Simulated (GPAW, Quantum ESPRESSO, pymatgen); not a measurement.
# Beryllium: is the PBE cell converged?, part 2 of 2

A determination of Beryllium (Acta Crystallographica, Section B 40 169 1984; from the Crystallography Open Database) has the symmetry P6_3/mmc by its coordinates and, in the standard setting, a = 2.2853 Å, c = 3.5842 Å; the temperature isn't stated. Of 2 other database entries left by a screen for date, conditions and known doubts (one for each paper, copies merged, outliers from papers on other subjects dropped), 2 agree within 0.3 % on the edges; their volumes differ by +0.1 to +0.1 %. The database also has entries of this formula in P2_12_12, which weren't examined. The calculations give a static lattice, without the thermal and zero-point expansion that the measured cell holds, so a cell somewhat smaller than measured can be the better one. The base settings aren't converged: a higher cutoff moves the PBE volume by +0.4 %. The base settings aren't converged: a denser mesh moves the PBE edges by up to 0.24 %. Before PBE is judged against this, how far do numerical settings and the program move its result?

Plane-wave DFT relaxations.

So far. Step 3 (PBE, cutoff 735 eV): PBE, cutoff 735 eV: volume error -2.0 %, against -2.3 % for PBE; the edges move by 0.13 % at most. Step 4 (PBE, k-mesh 12×12×7): PBE, k-mesh 12×12×7: volume error -2.4 %, against -2.3 % for PBE; the edges move by 0.16 % at most.

**5. PBE, cutoff 408 eV**

Level of this step: DFT, PBE, plane waves, GBRV 1.5 ultrasoft potentials, scalar-relativistic, no spin, cell and ions relaxed at zero pressure, no thermal or zero-point expansion (Quantum ESPRESSO).

This run takes the base input with another plane-wave cutoff, for wavefunctions and density alike. Stress converges more slowly with the basis than energy does, so cells feel a low cutoff first.

Contents of pw.in:

```
&control
  calculation = 'vc-relax'
  pseudo_dir = './'
  outdir = './tmp'
  disk_io = 'none'
  tstress = .true.
  tprnfor = .true.
  forc_conv_thr = 3.89e-04
  etot_conv_thr = 1.0e-4
  nstep = 60
/
&system
  ibrav = 0
  nat = 2
  ntyp = 1
  ecutwfc = 30
  ecutrho = 180
  occupations = 'smearing'
  smearing = 'fd'
  degauss = 0.00367
/
&electrons
  conv_thr = 1.0e-08
  mixing_beta = 0.4
  electron_maxstep = 120
/
&ions
/
&cell
  press_conv_thr = 0.15
/
ATOMIC_SPECIES
  Be 9.012 be_pbe_v1.4.uspp.F.UPF
CELL_PARAMETERS angstrom
  2.28530000 0.00000000 0.00000000
  -1.14265000 1.97912786 0.00000000
  0.00000000 0.00000000 3.58420000
ATOMIC_POSITIONS crystal
  Be 0.33333333 0.66666667 0.25000000
  Be 0.66666667 0.33333333 0.75000000
K_POINTS automatic
  16 16 9 0 0 0
```

Started as:

```console
OMP_NUM_THREADS=1 mpirun -n 4 pw.x -nk 4 -in pw.in > pw.x.log
```

What it wrote:

```text
[banner, memory and clock lines left out]
Program PWSCF v.7.5 starts

          URL

     Message from routine setup:
     using ibrav=0 with symmetry is DISCOURAGED, use correct ibrav instead

     G-vector sticks info

     bravais-lattice index     =            0
     lattice parameter (alat)  =       4.3186  a.u.
     unit-cell volume          =     109.3971 (a.u.)^3
     number of atoms/cell      =            2
[...]
Computing stress (Cartesian axis) and pressure

          total   stress  (Ry/bohr**3)                   (kbar)     P=      -55.68
[...]
0.00000000  -0.00038464   0.00000000            0.00      -56.58        0.00
  -0.00000000  -0.00000000  -0.00036619           -0.00       -0.00      -53.87

     Message from routine punch:
     Nothing written, as per user request (disk_io='none')

     [... timings left out ...]
Note: The following floating-point exceptions are signalling: IEEE_UNDERFLOW_FLAG
[key lines of the parts left out:]
!    total energy              =     -56.47626573 Ry
the Fermi energy is     9.2837 ev
convergence has been achieved in   6 iterations
```

Run time: 4.2 s. Hardware: 4 MPI ranks of Arm Neoverse V1, shared host; peak memory 0.19 GiB.

Conventional cell: a = 2.2196 Å (-2.88 %), c = 3.4931 Å (-2.54 %); volume 7.452 Å³ an atom.

The last calculation, on a fresh basis, leaves -5.57 GPa. So large a residue means that the walk and the final basis disagree, and the cell can't be trusted at this setting.

PBE, cutoff 408 eV: volume error -8.1 %, against -2.3 % for PBE; the edges move by 2.06 % at most.

It is left out of the comparison.

**6. PBE, k-mesh 21×21×12**

This run takes the base input with another k-mesh, to see whether the cell has converged in Brillouin-zone sampling.

pw.in: that of step 5 with these lines changed.

```diff
@@ -15,4 +15,4 @@
   ntyp = 1
-  ecutwfc = 30
-  ecutrho = 180
+  ecutwfc = 40
+  ecutrho = 240
   occupations = 'smearing'
@@ -41,2 +41,2 @@
 K_POINTS automatic
-  16 16 9 0 0 0
+  21 21 12 0 0 0
```

What it wrote:

```text
[banner, memory and clock lines left out]
Program PWSCF v.7.5 starts

          URL

     Message from routine setup:
     using ibrav=0 with symmetry is DISCOURAGED, use correct ibrav instead

     G-vector sticks info

     bravais-lattice index     =            0
     lattice parameter (alat)  =       4.3186  a.u.
     unit-cell volume          =     109.3971 (a.u.)^3
     number of atoms/cell      =            2
[...]
Total force =     0.000000     Total SCF correction =     0.000000

     Computing stress (Cartesian axis) and pressure

          total   stress  (Ry/bohr**3)                   (kbar)     P=       -1.27
[...]
-0.00000000  -0.00000933  -0.00000000           -0.00       -1.37       -0.00
  -0.00000000  -0.00000000  -0.00000733           -0.00       -0.00       -1.08

     Message from routine punch:
     Nothing written, as per user request (disk_io='none')

     [... timings left out ...]
[key lines of the parts left out:]
!    total energy              =     -56.49239913 Ry
the Fermi energy is     8.7632 ev
convergence has been achieved in   6 iterations
```

The job ended after 18 s (4 MPI ranks; peak memory 0.21 GiB; 70 s of CPU time).

Conventional cell: a = 2.2631 Å (-0.97 %), c = 3.5677 Å (-0.46 %); volume 7.912 Å³ an atom.

PBE, k-mesh 21×21×12: volume error -2.4 %, against -2.3 % for PBE; the edges move by 0.24 % at most.

**7. PBE (GPAW)**

PBE is run once more in GPAW, as an independent check.

An ASE script drives it: GPAW 26.7.0, plane waves to 700 eV, k-mesh 16×16×9, Fermi–Dirac 0.05 eV, symmetry fixed, BFGS on atoms and cell to 0.01 eV/Å.

Started as:

```console
OMP_NUM_THREADS=1 mpirun -n 4 gpaw python run.py > run.log
```

What it wrote:

```text
Step     Time          Energy          fmax
BFGS:    0 --:--:--       -7.408809        0.073358
BFGS:    1 --:--:--       -7.409007        0.064257
BFGS:    2 --:--:--       -7.409596        0.006567
converged: True
cell: [  2.27603   2.27603   3.57103  90.       90.      120.     ]
pressure (GPa): 0.013
```

Conventional cell: a = 2.2760 Å (-0.41 %), c = 3.5710 Å (-0.37 %); volume 8.010 Å³ an atom.

PBE (GPAW): volume error -1.2 %, against -2.3 % for PBE; the edges move by 0.43 % at most; the base run's own cutoff isn't converged, which accounts for part at most of it.

**8. PBE (QE, PseudoDojo)**

Quantum ESPRESSO runs PBE again with another set of potentials, PseudoDojo 0.4.1 norm-conserving, and a cutoff of 1143 eV that wasn't tested.

pw.in: that of step 6 with these lines changed.

```diff
@@ -15,4 +15,4 @@
   ntyp = 1
-  ecutwfc = 40
-  ecutrho = 240
+  ecutwfc = 84
+  ecutrho = 336
   occupations = 'smearing'
@@ -32,3 +32,3 @@
 ATOMIC_SPECIES
-  Be 9.012 be_pbe_v1.4.uspp.F.UPF
+  Be 9.012 Be.upf
 CELL_PARAMETERS angstrom
@@ -41,2 +41,2 @@
 K_POINTS automatic
-  21 21 12 0 0 0
+  16 16 9 0 0 0
```

Started as:

```console
OMP_NUM_THREADS=1 mpirun -n 4 pw.x -nk 4 -in pw.in > pw.x.log
```

What it wrote:

```text
[banner, memory and clock lines left out]
Program PWSCF v.7.5 starts

          URL

     Message from routine setup:
     using ibrav=0 with symmetry is DISCOURAGED, use correct ibrav instead

     G-vector sticks info

     bravais-lattice index     =            0
     lattice parameter (alat)  =       4.3186  a.u.
     unit-cell volume          =     109.3971 (a.u.)^3
     number of atoms/cell      =            2
[...]
Total force =     0.000000     Total SCF correction =     0.000000

     Computing stress (Cartesian axis) and pressure

          total   stress  (Ry/bohr**3)                   (kbar)     P=       -0.56
[...]
-0.00000000  -0.00000386  -0.00000000           -0.00       -0.57       -0.00
  -0.00000000  -0.00000000  -0.00000365           -0.00       -0.00       -0.54

     Message from routine punch:
     Nothing written, as per user request (disk_io='none')

     [... timings left out ...]
[key lines of the parts left out:]
!    total energy              =     -55.81954619 Ry
the Fermi energy is     8.7006 ev
convergence has been achieved in   6 iterations
```

It took 14 s on 4 MPI ranks; peak memory 0.21 GiB; 54 s of CPU time.

Conventional cell: a = 2.2705 Å (-0.65 %), c = 3.5652 Å (-0.53 %); volume 7.958 Å³ an atom.

PBE (QE, PseudoDojo): volume error -1.8 %, against -2.3 % for PBE; the edges move by 0.19 % at most.

**9. Side by side**

```
                 run  Δa (%)  Δc (%)     c/a  ΔV (%)  wall time
                 PBE   -0.83   -0.70  1.5705    -2.3      8.2 s
  PBE, cutoff 735 eV   -0.70   -0.59  1.5702    -2.0       12 s
 PBE, k-mesh 12×12×7   -0.95   -0.54  1.5749    -2.4      5.1 s
PBE, k-mesh 21×21×12   -0.97   -0.46  1.5765    -2.4       18 s
          PBE (GPAW)   -0.41   -0.37  1.5690    -1.2          -
PBE (QE, PseudoDojo)   -0.65   -0.53  1.5702    -1.8       14 s
```

The measured c/a is 1.5684. Quantum ESPRESSO times are on 4 MPI ranks of Arm Neoverse V1, shared host.

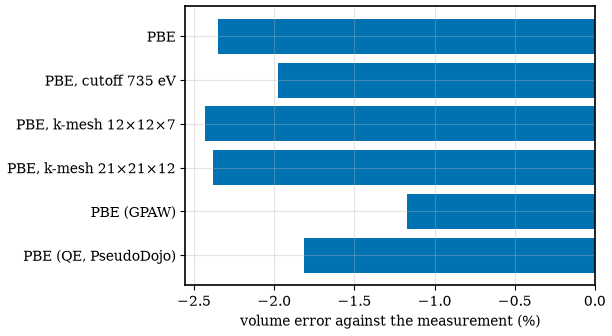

Volume error of each run; bars to the left are cells smaller than measured.

**10. What came out**

```
measured volume                  : 8.105 Å³ an atom
PBE, base settings               : 7.915 Å³ an atom (-2.3 %)
range over the runs of the table : -2.4 to -1.2 %
```

What this shows: Among the runs of the table, settings and programs move the PBE volume by 1.2 points at most (PBE (GPAW)) and single edges by 0.43 %, against a volume error of -2.3 % in the base run. A denser mesh and a higher cutoff move no edge by more than 0.24 %, so the base run isn't converged beyond that, and a plateau wasn't shown. Across programs and their potentials the volume differs by +1.2 points (PBE (GPAW)) and +0.5 points (PBE (QE, PseudoDojo)); against the run at the higher cutoff the differences are +0.8 and +0.2 points. For PBE (GPAW), the base run's own cutoff isn't converged, which accounts for part at most of it. Thermal and zero-point motion add to the measured volume, from a few tenths of a percent in stiff or open networks to a few percent in soft salts, soft metals and crystals of the lightest elements. A static lattice lacks it, so the fair target lies below the measured volume, by an amount that wasn't calculated. The series held 12 more runs that this account leaves out, of which 2 used unsound settings on purpose. Their results may lie outside the ranges given here.

[Logs are printed without paths, hosts, clocks, repeated set-up lines and the standing remarks that a program may print on its own settings, such as how far it seeks lower states.]

[Hosts, paths, dates, database ids (printed as entryN), source tags and the programs' standing remarks are cut or masked in the printed files.]

[Quantum ESPRESSO's closing line is left out.]
